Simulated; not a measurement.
# ZnS: infrared lines

Wurtzite-2H (ZnS) in the hexagonal space group P6₃mc, a = 3.738 Å and c = 6.143 Å. Zone-centre modes computed with LDA by linear response (a plane-wave cutoff of 420 eV and 9 × 9 × 6 k-points), at the computed lattice constants. Each line is drawn with a width of 6 cm⁻¹, chosen for the plot; the lines are those of transverse modes, and the longitudinal ones of polar modes lie higher.

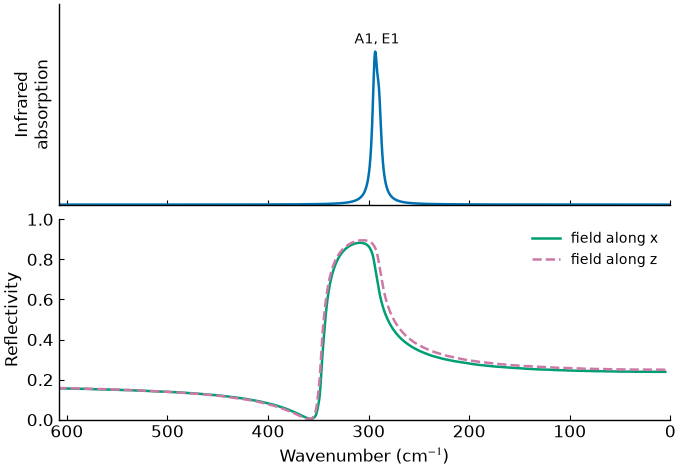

The primitive cell has four atoms, so there are 9 optical modes at the zone centre; they fall on six frequencies. In the infrared spectrum the E1 mode at 293.7 cm⁻¹ is the strongest. With the field along x more than 80 % of the light is reflected from about 295 to 330 cm⁻¹: the reststrahlen band. The reflectivity treats each mode as an oscillator whose damping is assumed to be 2 % of its frequency.

The run (DFPT phonons, LDA, ZnS, 4 atoms, k-mesh 9×9×6, cutoff 420 eV) took 1.8 min on 2 threads of Intel Xeon at 2.60GHz (Ice Lake), shared host.
